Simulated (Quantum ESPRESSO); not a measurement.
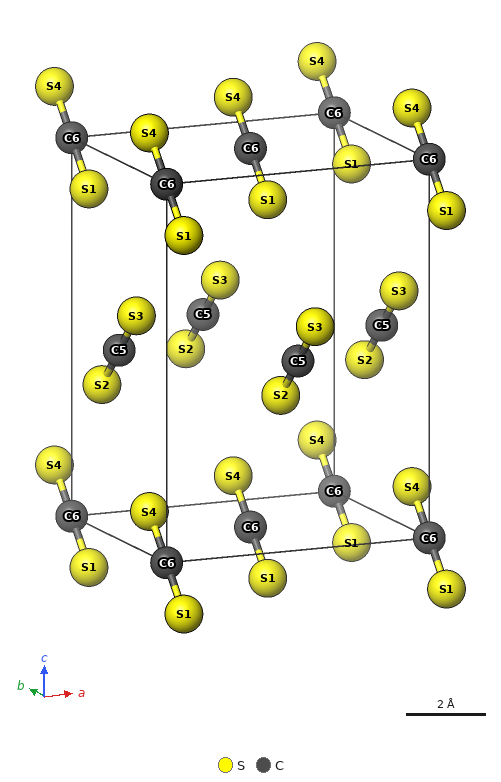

*The structure as given in the input (ball-and-stick view of the cell 2 times as large as that of the calculation, set on its symmetry axes, seen slightly off an axis; atoms are numbered from 1 in the order of the input). An atom can appear more than once, as a periodic image.*

Near neighbours in the periodic cell (some may lie outside the picture): S has 1 C at 1.56 Å; C has 2 S at 1.56 Å.

Run report: CS₂, band-structure run (part 1 of 2)

System: CS₂ (Cmce, 6 atoms in the cell).
Method: Kohn-Sham DFT of a periodic cell, PBE, SSSP 1.3 efficiency PBE, no spin polarisation (Quantum ESPRESSO 7.5).

The structure derives from a Materials Project entry.

## Output
```
This program is part of the open-source Quantum ESPRESSO suite
     for quantum simulation of materials; please cite
         "P. Giannozzi et al., J. Phys.:Condens. Matter 21 395502 (2009);
         "P. Giannozzi et al., J. Phys.:Condens. Matter 29 465901 (2017);
         "P. Giannozzi et al., J. Chem. Phys. 152 154105 (2020);
          URL
     in publications or presentations arising from this work. More details at

     file C.pbe-n-kjpaw_psl.1.0.0.UPF: wavefunction(s)  2S 2P renormalized
     Message from routine setup:
     using ibrav=0 with symmetry is DISCOURAGED, use correct ibrav instead

     K-points division:     npool     =       2
     Subspace diagonalization in iterative solution of the eigenvalue problem:
     a serial algorithm will be used

     G-vector sticks info
     --------------------
     sticks:   dense  smooth     PW     G-vecs:    dense   smooth      PW
     Sum        2727    1367    391               226123    79961   12073

     Using Slab Decomposition

     bravais-lattice index     =            0
     lattice parameter (alat)  =       8.0000  a.u.
     unit-cell volume          =    1451.4664 (a.u.)^3
     number of atoms/cell      =            6
     number of atomic types    =            2
     number of electrons       =        32.00
     number of Kohn-Sham states=           24
     kinetic-energy cutoff     =      55.0000  Ry
     charge density cutoff     =     440.0000  Ry
     scf convergence threshold =      1.2E-09
     mixing beta               =       0.5000
     number of iterations used =            8  plain     mixing
     Exchange-correlation= SLA  PW   PBX  PBC
                           (   1   4   3   4   0   0   0)

     celldm(1)=   8.000000  celldm(2)=   0.000000  celldm(3)=   0.000000
     celldm(4)=   0.000000  celldm(5)=   0.000000  celldm(6)=   0.000000

     crystal axes: (cart. coord. in units of alat)
               a(1) = (   0.861193  -0.707304   0.000000 )
               a(2) = (   0.861193   0.707304   0.000000 )
               a(3) = (   0.000000   0.000000   2.327022 )

     reciprocal axes: (cart. coord. in units 2 pi/alat)
               b(1) = (  0.580590 -0.706909  0.000000 )
               b(2) = (  0.580590  0.706909 -0.000000 )
               b(3) = ( -0.000000  0.000000  0.429734 )

     PseudoPot. # 1 for S  read from file:
     s_pbe_v1.4.uspp.F.UPF
     Pseudo is Ultrasoft + core correction, Zval =  6.0
     Generated by new atomic code, or converted to UPF format
     Using radial grid of  907 points,  6 beta functions with:
                l(1) =   0
                l(2) =   0
                l(3) =   1
                l(4) =   1
                l(5) =   2
                l(6) =   2
     Q(r) pseudized with  8 coefficients,  rinner =    1.300   1.300   1.300
                                                       1.300   1.300

     PseudoPot. # 2 for C  read from file:
     C.pbe-n-kjpaw_psl.1.0.0.UPF
     Pseudo is Projector augmented-wave + core cor, Zval =  4.0
     Generated using "atomic" code by A. Dal Corso  v.5.1
     Shape of augmentation charge: PSQ
     Using radial grid of 1073 points,  4 beta functions with:
                l(1) =   0
                l(2) =   0
                l(3) =   1
                l(4) =   1
     Q(r) pseudized with 0 coefficients

     atomic species   valence    mass     pseudopotential
     S                 6.00    32.06000     S ( 1.00)
     C                 4.00    12.01100     C ( 1.00)

      8 Sym. Ops., with inversion, found ( 4 have fractional translation)

   Cartesian axes

     site n.     atom                  positions (alat units)
         1        S      tau(   1) = (   0.8611926   0.4505231   2.0637592  )
         2        S      tau(   2) = (   0.8611926   0.2567811   0.9002481  )
         3        S      tau(   3) = (   0.8611926  -0.2567811   1.4267741  )
         4        S      tau(   4) = (   0.8611926  -0.4505231   0.2632630  )
         5        C      tau(   5) = (   0.8611926   0.0000000   1.1635111  )
         6        C      tau(   6) = (   0.0000000   0.0000000   0.0000000  )

     number of k points=    26  Fermi-Dirac smearing, width (Ry)=  0.0037
                       cart. coord. in units 2pi/alat
        k(    1) = (   0.0000000   0.0000000   0.0000000), wk =   0.0185185
        k(    2) = (   0.0000000   0.0000000   0.1432446), wk =   0.0370370
        k(    3) = (   0.0967650   0.1178182   0.0000000), wk =   0.0740741
        k(    4) = (   0.0967650   0.1178182   0.1432446), wk =   0.1481481
        k(    5) = (   0.1935301   0.2356365   0.0000000), wk =   0.0740741
        k(    6) = (   0.1935301   0.2356365   0.1432446), wk =   0.1481481
        k(    7) = (  -0.2902951  -0.3534547   0.0000000), wk =   0.0370370
        k(    8) = (  -0.2902951  -0.3534547   0.1432446), wk =   0.0740741
        k(    9) = (   0.1935301  -0.0000000   0.0000000), wk =   0.0370370
        k(   10) = (   0.1935301  -0.0000000   0.1432446), wk =   0.0740741
        k(   11) = (   0.2902951   0.1178182   0.0000000), wk =   0.0740741
        k(   12) = (   0.2902951   0.1178182   0.1432446), wk =   0.1481481
        k(   13) = (  -0.1935301  -0.4712730   0.0000000), wk =   0.0740741
        k(   14) = (  -0.1935301  -0.4712730   0.1432446), wk =   0.1481481
        k(   15) = (  -0.0967650  -0.3534547   0.0000000), wk =   0.0740741
        k(   16) = (  -0.0967650  -0.3534547   0.1432446), wk =   0.1481481
        k(   17) = (   0.0000000  -0.2356365   0.0000000), wk =   0.0370370
        k(   18) = (   0.0000000  -0.2356365   0.1432446), wk =   0.0740741
        k(   19) = (   0.3870601  -0.0000000   0.0000000), wk =   0.0370370
        k(   20) = (   0.3870601  -0.0000000   0.1432446), wk =   0.0740741
        k(   21) = (  -0.0967650  -0.5890912   0.0000000), wk =   0.0740741
        k(   22) = (  -0.0967650  -0.5890912   0.1432446), wk =   0.1481481
        k(   23) = (  -0.0000000  -0.4712730   0.0000000), wk =   0.0370370
        k(   24) = (  -0.0000000  -0.4712730   0.1432446), wk =   0.0740741
        k(   25) = (  -0.5805902   0.0000000   0.0000000), wk =   0.0185185
        k(   26) = (  -0.5805902   0.0000000   0.1432446), wk =   0.0370370

     Dense  grid:   226123 G-vectors     FFT dimensions: (  60,  60, 128)

     Smooth grid:    79961 G-vectors     FFT dimensions: (  48,  48,  90)

     Initial potential from superposition of free atoms

     starting charge      31.9998, renormalised to      32.0000
     Starting wfcs are   24 randomized atomic wfcs
     Checking if some PAW data can be deallocated...

     Self-consistent Calculation

     iteration #  1     ecut=    55.00 Ry     beta= 0.50
     Davidson diagonalization with overlap
     ethr =  1.00E-02,  avg # of iterations =  5.0

     total energy              =    -132.97753069 Ry
     estimated scf accuracy    <       0.51465843 Ry

     iteration #  2     ecut=    55.00 Ry     beta= 0.50
     Davidson diagonalization with overlap
     ethr =  1.61E-03,  avg # of iterations =  2.2

     total energy              =    -133.09353779 Ry
     estimated scf accuracy    <       0.35096300 Ry

     iteration #  3     ecut=    55.00 Ry     beta= 0.50
     Davidson diagonalization with overlap
     ethr =  1.10E-03,  avg # of iterations =  1.0

     total energy              =    -133.14963879 Ry
     estimated scf accuracy    <       0.00821546 Ry

     iteration #  4     ecut=    55.00 Ry     beta= 0.50
     Davidson diagonalization with overlap
     ethr =  2.57E-05,  avg # of iterations =  9.3

     total energy              =    -133.15170723 Ry
     estimated scf accuracy    <       0.00101991 Ry

     iteration #  5     ecut=    55.00 Ry     beta= 0.50
     Davidson diagonalization with overlap
     ethr =  3.19E-06,  avg # of iterations =  3.8

     total energy              =    -133.15188001 Ry
     estimated scf accuracy    <       0.00009920 Ry

     iteration #  6     ecut=    55.00 Ry     beta= 0.50
     Davidson diagonalization with overlap
     ethr =  3.10E-07,  avg # of iterations =  4.0

     total energy              =    -133.15191079 Ry
     estimated scf accuracy    <       0.00000750 Ry

     iteration #  7     ecut=    55.00 Ry     beta= 0.50
     Davidson diagonalization with overlap
     ethr =  2.34E-08,  avg # of iterations =  4.1

     total energy              =    -133.15191327 Ry
     estimated scf accuracy    <       0.00000777 Ry

     iteration #  8     ecut=    55.00 Ry     beta= 0.50
     Davidson diagonalization with overlap
     ethr =  2.34E-08,  avg # of iterations =  2.0

     total energy              =    -133.15191486 Ry
     estimated scf accuracy    <       0.00000010 Ry

     iteration #  9     ecut=    55.00 Ry     beta= 0.50
     Davidson diagonalization with overlap
     ethr =  2.98E-10,  avg # of iterations =  2.5

     total energy              =    -133.15191487 Ry
     estimated scf accuracy    <       0.00000002 Ry

     iteration # 10     ecut=    55.00 Ry     beta= 0.50
     Davidson diagonalization with overlap
     ethr =  5.09E-11,  avg # of iterations =  2.9

     total energy              =    -133.15191487 Ry
     estimated scf accuracy    <          7.5E-09 Ry

     iteration # 11     ecut=    55.00 Ry     beta= 0.50
     Davidson diagonalization with overlap
     ethr =  2.33E-11,  avg # of iterations =  2.0

     End of self-consistent calculation

          k = 0.0000 0.0000 0.0000 ( 10071 PWs)   bands (ev):

   -16.4246 -16.3867 -14.2430 -14.1767  -7.7818  -7.5389  -5.8077  -5.4528
    -4.4597  -4.4184  -4.3167  -4.2941  -1.9882  -1.8780  -1.8450  -1.6962
     1.9631   2.0536   2.2691   2.4905   3.7243   4.6957   5.9380   5.9972

          k = 0.0000 0.0000 0.1432 ( 10022 PWs)   bands (ev):

   -16.4153 -16.3964 -14.2263 -14.1932  -7.7292  -7.6092  -5.6993  -5.5213
    -4.4665  -4.4483  -4.3111  -4.2999  -1.9548  -1.8987  -1.8091  -1.7348
     2.0389   2.1345   2.1917   2.3548   4.0601   4.7011   5.2649   5.6009

          k = 0.0968 0.1178 0.0000 ( 10014 PWs)   bands (ev):

   -16.4138 -16.3809 -14.2426 -14.1855  -7.7652  -7.5492  -5.7759  -5.4853
    -4.5305  -4.4916  -4.3618  -4.3459  -1.8990  -1.8329  -1.8169  -1.7029
     1.9993   2.0143   2.2378   2.3850   4.1248   4.8830   5.5765   5.8693

          k = 0.0968 0.1178 0.1432 ( 10022 PWs)   bands (ev):

   -16.4057 -16.3893 -14.2282 -14.1997  -7.7170  -7.6098  -5.6908  -5.5446
    -4.5332  -4.5070  -4.3596  -4.3512  -1.8836  -1.8598  -1.7758  -1.7282
     2.0486   2.0609   2.2198   2.2959   4.3205   4.8463   5.2512   5.8043

          k = 0.1935 0.2356 0.0000 (  9990 PWs)   bands (ev):

   -16.3902 -16.3710 -14.2390 -14.2063  -7.7154  -7.5836  -5.7059  -5.5641
    -4.7027  -4.6710  -4.3912  -4.3893  -1.8354  -1.7505  -1.7233  -1.6970
     1.9799   2.0995   2.1941   2.2233   4.9561   5.1341   5.3015   5.7584

          k = 0.1935 0.2356 0.1432 (  9991 PWs)   bands (ev):

   -16.3855 -16.3759 -14.2308 -14.2145  -7.6827  -7.6167  -5.6799  -5.6067
    -4.6881  -4.6627  -4.3908  -4.3879  -1.8507  -1.8210  -1.6755  -1.6701
     1.9968   2.0534   2.2315   2.2437   4.7414   4.9149   5.6447   6.0307

          k =-0.2903-0.3535 0.0000 (  9998 PWs)   bands (ev):

   -16.3722 -16.3722 -14.2271 -14.2271  -7.6450  -7.6450  -5.6393  -5.6393
    -4.7699  -4.7699  -4.4018  -4.4018  -1.8063  -1.8063  -1.6472  -1.6472
     2.0382   2.0382   2.1908   2.1908   5.1744   5.1744   5.7090   5.7090

          k =-0.2903-0.3535 0.1432 (  9980 PWs)   bands (ev):

   -16.3721 -16.3721 -14.2272 -14.2272  -7.6418  -7.6418  -5.6628  -5.6628
    -4.7459  -4.7459  -4.3974  -4.3974  -1.8453  -1.8453  -1.6185  -1.6185
     1.9980   1.9980   2.2508   2.2508   4.9284   4.9284   5.9983   5.9984

          k = 0.1935-0.0000 0.0000 (  9990 PWs)   bands (ev):

   -16.4091 -16.3748 -14.2415 -14.1838  -7.7668  -7.5656  -5.7654  -5.4771
    -4.5024  -4.4547  -4.4545  -4.4440  -1.9829  -1.8488  -1.7620  -1.7428
     2.0443   2.0799   2.0928   2.5292   4.3132   4.8384   6.0931   6.1182

          k = 0.1935-0.0000 0.1432 ( 10036 PWs)   bands (ev):

   -16.4007 -16.3835 -14.2270 -14.1981  -7.7227  -7.6230  -5.6753  -5.5304
    -4.5112  -4.4944  -4.4426  -4.4425  -1.9645  -1.9096  -1.7278  -1.7244
     2.0035   2.0638   2.2386   2.4257   4.5885   5.0346   5.3258   5.6005

          k = 0.2903 0.1178 0.0000 (  9996 PWs)   bands (ev):

   -16.3901 -16.3633 -14.2396 -14.1971  -7.7348  -7.5940  -5.7063  -5.5319
    -4.6805  -4.6260  -4.4860  -4.4413  -1.9200  -1.8141  -1.7719  -1.7038
     2.0022   2.0221   2.2450   2.4586   4.8544   4.9785   6.0020   6.0031

          k = 0.2903 0.1178 0.1432 ( 10018 PWs)   bands (ev):

   -16.3835 -16.3701 -14.2289 -14.2077  -7.7025  -7.6323  -5.6551  -5.5661
    -4.6722  -4.6401  -4.4800  -4.4559  -1.9293  -1.8674  -1.7388  -1.6735
     1.9806   2.1346   2.2163   2.4012   4.8435   5.1746   5.5430   6.1312

          k =-0.1935-0.4713 0.0000 (  9980 PWs)   bands (ev):
```

Timing: the PBE band structure behind this (6 atoms in its input) took 5.9 min (wall time) on 2 MPI ranks of Intel Xeon Platinum 8259CL (Skylake/Cascade Lake). The host was shared, so the time is rough.
